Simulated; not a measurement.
# GaP: convergence and level of theory in optics

Aim: to see which settings the spectrum of GaP depends on, and what each costs.

Calculated with an electronic-structure code; DFT, PBE, plane-wave PAW, default files, scalar-relativistic, independent-particle optical response without local fields.

In doubt: masses and optical values from hybrid runs of this build are listed as unsure, which bears on optical spectra.

### Step 1. Starting point

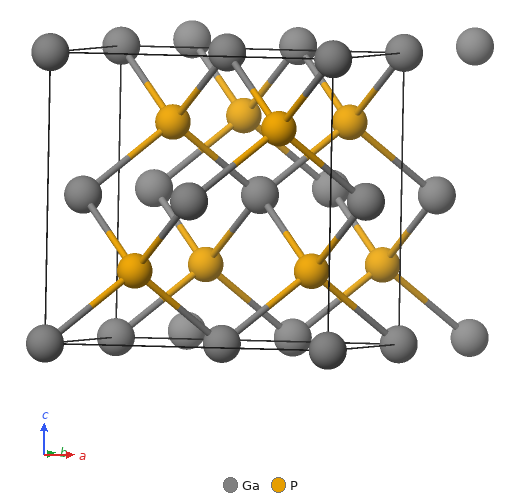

The cell as given, slightly off an axis (gallium grey, phosphorus orange). 1×2×1 cells are drawn. This picture shows the conventional cell, with its axes. Bonds to atoms that aren't drawn are left out. Some periodic images of atoms are drawn too.

### Step 2. Spectrum

The spectrum is a sum over vertical transitions between filled and empty bands at the fixed density, so many empty bands are needed.

input.yaml

```yaml
crystal:
  lattice:
    - [0.0, 2.72525, 2.72525]
    - [2.72525, 0.0, 2.72525]
    - [2.72525, 2.72525, 0.0]
  atoms:
    - { symbol: Ga, position: [0.0, 0.0, 0.0] }
    - { symbol: P, position: [0.75, 0.75, 0.75] }
kpoints:
  mp_grid: { grid: [7, 7, 7] }
scf:
  occupations: { method: fixed }
hamiltonian:
  xc: pbe
  pseudopotentials: { kind: paw }
output:
  optics:
    e_range: [0, 20]
    de: 0.05
    sigma: 0.15
    nscf_kmesh: { grid: [8, 8, 8] }
    bands: { spectra_wanted_up_to: 20 }
```

Command:

```sh
> dft run input.yaml --threads 4 --pin off --max-ram 8192MiB --backend cpu --events-out ev --progress --plain --runs-dir out
```

Numbers of over 12 decimals in the logs are rounded to 6 here.

What it wrote:

```text
[...]
Crystal: 2 atoms, lattice volume = 40.481 Å³
Basis set: ecut = 420 eV, 749 PW (Γ)
Bands: 13, of which v1, the nominal top of the filled ones, is band 9 counted from 1 (8 counted from 0)
[...]
Space group: F-43m (ITA 216), of the structure as read, at distance tolerance 3.4e-5 Å
k-points: 20 of 343 (time reversal used)
[...]
preconditioner: auto → none  [insulator: Δε(μ)=1.580 eV  Ē_g=15.508 eV  n_scr=14 (ndim 8)  ℏωp=24.8 eV  f_vac=0.011  ε∞_Penn≈3.5]
[...]
SCF 1 converged in 9 iterations: F = -4539.544212 eV  dr2 = 7.82e-12
[...]
SCF converged after 9 iterations
Free energy (F): -4539.544212 eV
[...]
Fermi energy:    7.087828 eV
[...]
(head of the table of spectra)
# eps_inf(xx yy zz) = 10.897215 10.897215 10.897215
# eps_inf_bands = all
# eps_inf_summed_bands(xx yy zz) = 10.850617 10.850617 10.850617
# eps_inf_completed(xx yy zz) = 10.897215 10.897215 10.897215
# k_sum = mesh_cells
# eps2_relative_error = 0.0035
# eps_inf_relative_error = 0.0037
# f_sum_n_eff(xx yy zz) = 8.717012 8.717012 8.717012 of n_electrons = 18.000000
# f_sum_n_eff_momentum_only(xx yy zz) = 8.952867 8.952867 8.952867
# n_bands = 30
# n_bands_set_by = photon_energy
# valid_up_to_ev = 29.045713
# evaluated_top_ev = 48.100000
# all_electron_strengths = true
# band_completion = completed
# lanczos_steps = 7
# wanted_up_to_ev = 20.000000
# change_inside_cells = 0.0003 (estimated)
```

The job ended after 3.5 s (4 threads of AMD EPYC 7R13 (Zen 3), shared host; peak memory 0.61 GiB).

Read-outs, printed or worked out from the files:

* electronic dielectric constant ε∞, mean over x, y and z (by symmetry where fewer were run): 10.90
* absorption onset, first axis (α over 10⁴ cm⁻¹, or the direct gap if that lies higher): 1.906 eV
* main peak of Im epsilon, first axis: 4.480 eV
* centre of weight of the strongest loss peak in the window: 15.98 eV
* photocurrent from vertical transitions in a film 500 nm thick on a perfect mirror (two passes), AM1.5G, no front reflection, all carriers collected: 16.70 mA/cm²
* least direct gap on the mesh: 1.828 eV
* bands summed: 30
* spectra valid up to: 29.05 eV
* program's estimate of the k-sum error in Im epsilon: 0.35 %
* electrons in the f-sum: 8.717

The Im ε, any direction has structure finer than the step of the table below, so its rows give means over 1 eV, whole bins alone (the curve runs from 0 to 20 eV). Peaks (eV: height): 4.5: 37.3.

Im ε, any direction against photon energy; means over each step:

```csv
photon energy (eV),"Im ε, any direction"
1,0
2,0.660
3,9.89
4,19.8
5,17.9
6,10.1
7,4.72
8,2.71
9,2.16
10,1.42
11,0.905
12,0.611
13,0.437
14,0.323
15,0.226
16,0.191
17,0.231
18,0.192
19,0.225
```

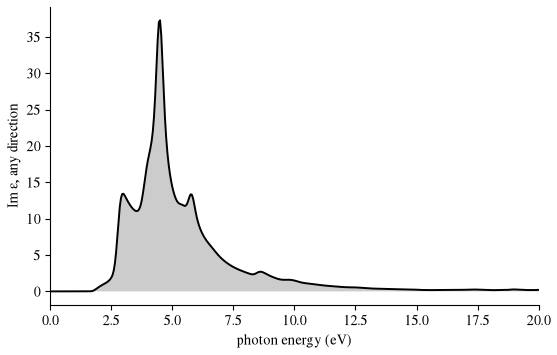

Im ε, any direction against photon energy.

### Step 3. Base functional on a coarse mesh, 7×7×7

To tell the functional's effect from that of the sum over k, the base functional is repeated as a sum at the points of a coarse mesh.

input.yaml, the sections that differ from step 2:

```yaml
kpoints:
  mp_grid: { grid: [5, 5, 5] }
scf:
  occupations: { method: fixed }
  n_extra_bands: 12
output:
  optics:
    e_range: [0, 12]
    de: 0.05
    sigma: 0.2
    nscf_kmesh: { grid: [7, 7, 7] }
    kdotp_interpolation: "off"
    bands: scf
# crystal, hamiltonian: as in step 2
```

What it wrote:

```text
[...]
Crystal: 2 atoms, lattice volume = 40.481 Å³
Basis set: ecut = 420 eV, 749 PW (Γ)
Bands: 21, of which v1, the nominal top of the filled ones, is band 9 counted from 1 (8 counted from 0)
[...]
k-points: 10 of 125 (time reversal used)
[...]
SCF 1 converged in 10 iterations: F = -4539.504569 eV  dr2 = 3.62e-13
[...]
SCF converged after 10 iterations
Free energy (F): -4539.504569 eV
[...]
Fermi energy:    7.103257 eV
[...]
(head of the table of spectra)
# eps_inf(xx yy zz) = 12.282408 12.282408 12.282408
# eps_inf_bands = summed_by_request
# eps_inf_summed_bands(xx yy zz) = 12.282408 12.282408 12.282408
# k_sum = mesh_points (output.optics.kdotp_interpolation: off)
# eps_inf_relative_error = 0.1687
# f_sum_n_eff(xx yy zz) = 8.296544 8.296544 8.296544 of n_electrons = 18.000000
# f_sum_n_eff_momentum_only(xx yy zz) = 8.778781 8.778781 8.778781
# n_bands = 21
# valid_up_to_ev = 18.557232
# evaluated_top_ev = 39.800000
# all_electron_strengths = true
```

Elapsed: 1.1 s, on 4 threads; peak memory 0.42 GiB; 3.3 s of CPU time.

Numbers from this step:

- electronic dielectric constant ε∞, mean over x, y and z (by symmetry where fewer were run): 12.28
- least direct gap on the mesh: 1.825 eV
- bands summed: 21
- spectra valid up to: 18.56 eV
- electrons in the f-sum: 8.297

The sum runs over mesh points 0.29 Å⁻¹ apart with no interpolation, so peaks are partly noise of the mesh and static values carry its error.

The runs together. Table of Im ε by photon energy; read off at these points:

```csv
photon energy (eV),base run,"base functional on a coarse mesh, 7×7×7"
1.0,0,0
2.0,0.616,1.87
2.8,9.72,31.5
3.0,13.4,9.93
4.0,18.0,25.0
4.4,34.5,44.2
4.5,37.3,36.4
5.0,14.4,5.23
6.0,10.2,10.8
7.0,4.58,5.91
8.0,2.62,2.69
9.0,2.14,1.50
10.0,1.49,1.85
11.0,0.902,1.02
12.0,0.593,0.743
13.0,0.426,-
14.0,0.323,-
15.0,0.229,-
16.0,0.188,-
17.0,0.224,-
18.0,0.174,-
19.0,0.269,-
20.0,0.207,-
```

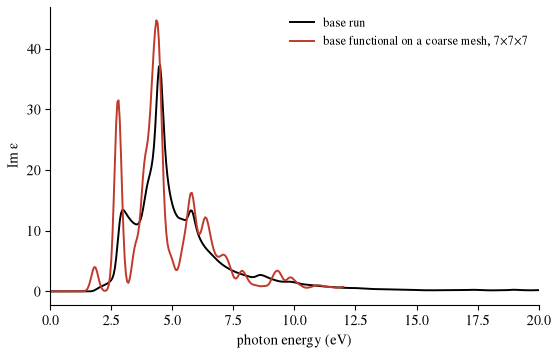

Im ε, plotted against photon energy.

ε∞ goes from 10.9 to 12.3 and the least direct gap hardly moves (1.828 to 1.825 eV), in 33 % of the base run's time. The lines are 0.2 eV wide here and 0.15 eV there, which moves peaks by itself. This run lacks the estimate for the higher bands; the summed bands alone gave 10.9 in the other.

### Step 4. Hybrid HSE06

With a share of exact exchange the empty bands move up; the electron-hole attraction is still left out at this level.

This step: DFT, HSE06, plane-wave PAW, default files, scalar-relativistic, independent-particle optical response without local fields.

input.yaml: that of step 3 with these lines changed.

```diff
@@ -14,3 +14,3 @@
 hamiltonian:
-  xc: pbe
+  xc: hse06
   pseudopotentials: { kind: paw }
@@ -22,3 +22,2 @@
     nscf_kmesh: { grid: [7, 7, 7] }
-    kdotp_interpolation: "off"
     bands: scf
```

What it wrote:

```text
[...]
Crystal: 2 atoms, lattice volume = 40.481 Å³
Basis set: ecut = 420 eV, 749 PW (Γ)
Bands: 21, of which v1, the nominal top of the filled ones, is band 9 counted from 1 (8 counted from 0)
[...]
k-points: 10 of 125 (time reversal used)
[...]
SCF 4 converged in 3 iterations: F = -4540.573853 eV  dr2 = 6.20e-12
[...]
Free energy (F): -4540.573853 eV
[...]
Fermi energy:    6.655838 eV
[...]
(head of the table of spectra)
# eps_inf(xx yy zz) = 8.794868 8.794868 8.794868
# eps_inf_bands = summed_by_request
# eps_inf_summed_bands(xx yy zz) = 8.794868 8.794868 8.794868
# k_sum = mesh_points (a hybrid's exchange is known at the k-points alone)
# f_sum_n_eff(xx yy zz) = 9.271223 9.271223 9.271223 of n_electrons = 18.000000
# f_sum_n_eff_momentum_only(xx yy zz) = 7.629679 7.629679 7.629679
# n_bands = 21
# valid_up_to_ev = 11.670574
# evaluated_top_ev = 44.250000
# all_electron_strengths = true
```

It took 2.4 min on 4 threads; peak memory 0.97 GiB; 8.9 min of CPU time.

Numbers from this step:

| Item | Value |
| --- | --- |
| electronic dielectric constant ε∞, mean over x, y and z (by symmetry where fewer were run) | 8.795 |
| least direct gap on the mesh | 2.813 eV |
| spectra valid up to | 11.67 eV |
| electrons in the f-sum | 9.271 |

The sum runs over mesh points 0.29 Å⁻¹ apart with no interpolation, so peaks are partly noise of the mesh and static values carry its error.

The runs together. Table of Im ε by photon energy; read off at these points:

```csv
photon energy (eV),yardstick,hybrid HSE06
1.00,0,0
1.50,0.290,0
1.80,3.98,0
2.00,1.87,0
2.50,5.04,0.187
2.80,31.5,2.15
3.00,9.93,0.899
3.50,7.99,6.80
3.75,16.1,23.0
4.00,25.0,3.72
4.35,44.7,3.52
4.50,36.4,7.88
5.00,5.23,24.1
5.30,4.83,40.7
5.50,9.28,25.3
5.80,16.2,5.91
6.00,10.8,4.33
6.50,10.5,8.40
7.00,5.91,10.8
7.50,2.52,12.2
8.00,2.69,6.02
8.50,0.922,3.42
9.00,1.50,3.23
9.50,2.33,1.11
10.00,1.85,0.727
10.50,0.602,3.43
11.00,1.02,1.75
11.50,0.707,1.26
12.00,0.743,-
```

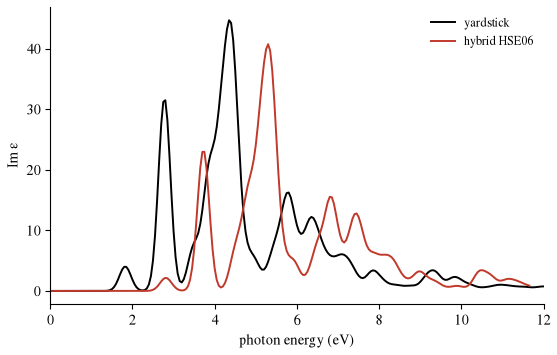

Im ε against photon energy.

Against “base functional on a coarse mesh, 7×7×7”: ε∞ goes from 12.3 to 8.79 and the least direct gap goes from 1.82 to 2.81 eV, at 123 times that run's time.

### Step 5. Functional LDA

The cell stays as it is, so only the potential changes with the functional.

This step: DFT, LDA, plane-wave PAW, default files, scalar-relativistic, independent-particle optical response without local fields.

input.yaml

```yaml
crystal:
  lattice:
    - [0.0, 2.72525, 2.72525]
    - [2.72525, 0.0, 2.72525]
    - [2.72525, 2.72525, 0.0]
  atoms:
    - { symbol: Ga, position: [0.0, 0.0, 0.0] }
    - { symbol: P, position: [0.75, 0.75, 0.75] }
kpoints:
  mp_grid: { grid: [7, 7, 7] }
scf:
  occupations: { method: fixed }
hamiltonian:
  xc: lda
  pseudopotentials: { kind: paw }
output:
  optics:
    e_range: [0, 20]
    de: 0.05
    sigma: 0.15
    nscf_kmesh: { grid: [8, 8, 8] }
    bands: { spectra_wanted_up_to: 20 }
```

What it wrote:

```text
[...]
Crystal: 2 atoms, lattice volume = 40.481 Å³
Basis set: ecut = 420 eV, 749 PW (Γ)
Bands: 13, of which v1, the nominal top of the filled ones, is band 9 counted from 1 (8 counted from 0)
[...]
k-points: 20 of 343 (time reversal used)
[...]
SCF 1 converged in 8 iterations: F = -4433.749791 eV  dr2 = 3.65e-12
[...]
SCF converged after 8 iterations
Free energy (F): -4433.749791 eV
[...]
Fermi energy:    6.843211 eV
[...]
(head of the table of spectra)
# eps_inf(xx yy zz) = 11.629166 11.629166 11.629166
# eps_inf_bands = all
# eps_inf_summed_bands(xx yy zz) = 11.582131 11.582131 11.582131
# eps_inf_completed(xx yy zz) = 11.629166 11.629166 11.629166
# k_sum = mesh_cells
# eps2_relative_error = 0.0037
# eps_inf_relative_error = 0.0037
# f_sum_n_eff(xx yy zz) = 8.703424 8.703424 8.703424 of n_electrons = 18.000000
# f_sum_n_eff_momentum_only(xx yy zz) = 8.975486 8.975486 8.975486
# n_bands = 30
# n_bands_set_by = photon_energy
# valid_up_to_ev = 29.049342
# evaluated_top_ev = 48.050000
# all_electron_strengths = true
# band_completion = completed
# lanczos_steps = 7
# wanted_up_to_ev = 20.000000
# change_inside_cells = 0.0003 (estimated)
```

It took 3.5 s on 4 threads; peak memory 0.62 GiB; 12 s of CPU time.

Numbers from this step:

- electronic dielectric constant ε∞, mean over x, y and z (by symmetry where fewer were run): 11.63
- absorption onset, first axis (α over 10⁴ cm⁻¹, or the direct gap if that lies higher): 1.697 eV
- main peak of Im epsilon, first axis: 4.357 eV
- centre of weight of the strongest loss peak in the window: 15.93 eV
- photocurrent from vertical transitions in a film 500 nm thick on a perfect mirror (two passes), AM1.5G, no front reflection, all carriers collected: 22.36 mA/cm²
- least direct gap on the mesh: 1.608 eV
- bands summed: 30
- spectra valid up to: 29.05 eV
- program's estimate of the k-sum error in Im epsilon: 0.37 %
- electrons in the f-sum: 8.703

The Im ε has structure finer than the step of the table below, so its rows give means over 2 eV, whole bins alone (the curve runs from 0 to 20 eV). Peaks (eV: height): base run 4.5: 37.3; functional LDA 4.3: 38.8.

The runs together. Im ε against photon energy; means over each step:

```csv
photon energy (eV),base run,functional LDA
2,2.26,3.54
4,18.7,19.3
6,9.57,9.10
8,2.96,2.81
10,1.42,1.35
12,0.629,0.604
14,0.322,0.310
16,0.198,0.194
18,0.214,0.208
```

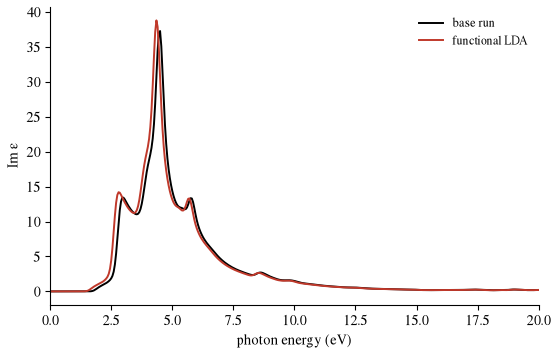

Im ε against photon energy.

ε∞ goes from 10.9 to 11.6, the least direct gap goes from 1.83 to 1.61 eV, the onset goes from 1.91 to 1.70 eV and the main peak goes from 4.48 to 4.36 eV, at about the same cost.

### Step 6. Functional r2SCAN

The geometry of step 2 again, with the functional and the cutoff changed.

One rung up from the GGA: a meta-GGA.

This step: DFT, r2SCAN, plane-wave PAW, default files, scalar-relativistic, independent-particle optical response without local fields.

input.yaml: that of step 5 with these lines changed.

```diff
@@ -13,3 +13,3 @@
 hamiltonian:
-  xc: lda
+  xc: r2scan
   pseudopotentials: { kind: paw }
```

Total energies of two functionals don't compare. The cutoff isn't typed and follows the default for these files.

What it wrote:

```text
[...]
Crystal: 2 atoms, lattice volume = 40.481 Å³
Basis set: ecut = 500 eV, 965 PW (Γ), exchange–correlation on 120×120×120 points (64 copies of the dense FFT grid, shifted against one another)
Bands: 13, of which v1, the nominal top of the filled ones, is band 9 counted from 1 (8 counted from 0)
[...]
k-points: 20 of 343 (time reversal used)
[...]
SCF 1 converged in 9 iterations: F = -4550.479722 eV  dr2 = 2.68e-12
[...]
SCF converged after 9 iterations
Free energy (F): -4550.479722 eV
[...]
Fermi energy:    6.901213 eV
[...]
(head of the table of spectra)
# eps_inf(xx yy zz) = 9.545801 9.545801 9.545801
# eps_inf_bands = all
# eps_inf_summed_bands(xx yy zz) = 9.500718 9.500718 9.500718
# eps_inf_completed(xx yy zz) = 9.545801 9.545801 9.545801
# k_sum = mesh_cells
# eps2_relative_error = 0.0033
# eps_inf_relative_error = 0.0037
# f_sum_n_eff(xx yy zz) = 9.143334 9.143334 9.143334 of n_electrons = 18.000000
# f_sum_n_eff_momentum_only(xx yy zz) = 8.488083 8.488083 8.488083
# n_bands = 30
# n_bands_set_by = photon_energy
# valid_up_to_ev = 30.561166
# evaluated_top_ev = 50.250000
# all_electron_strengths = true
# band_completion = completed
# lanczos_steps = 8
# wanted_up_to_ev = 20.000000
# change_inside_cells = 0.0003 (estimated)
```

Wall time 5.5 s (4 threads); peak memory 0.73 GiB.

Read-outs, printed or worked out from the files:

- electronic dielectric constant ε∞, mean over x, y and z (by symmetry where fewer were run): 9.546
- absorption onset, first axis (α over 10⁴ cm⁻¹, or the direct gap if that lies higher): 2.431 eV
- main peak of Im epsilon, first axis: 4.866 eV
- centre of weight of the strongest loss peak in the window: 16.56 eV
- photocurrent from vertical transitions in a film 500 nm thick on a perfect mirror (two passes), AM1.5G, no front reflection, all carriers collected: 6.996 mA/cm²
- least direct gap on the mesh: 2.365 eV
- spectra valid up to: 30.56 eV
- program's estimate of the k-sum error in Im epsilon: 0.33 %
- electrons in the f-sum: 9.143

(Part 1 of 2 ends here.)

[Logs are printed without paths, hosts, clocks, repeated set-up lines and the standing remarks that a program may print on its own settings, such as how far it seeks lower states.]

[Hosts, paths, dates, database ids (printed as entryN), source tags and the programs' standing remarks are cut or masked in the printed files.]
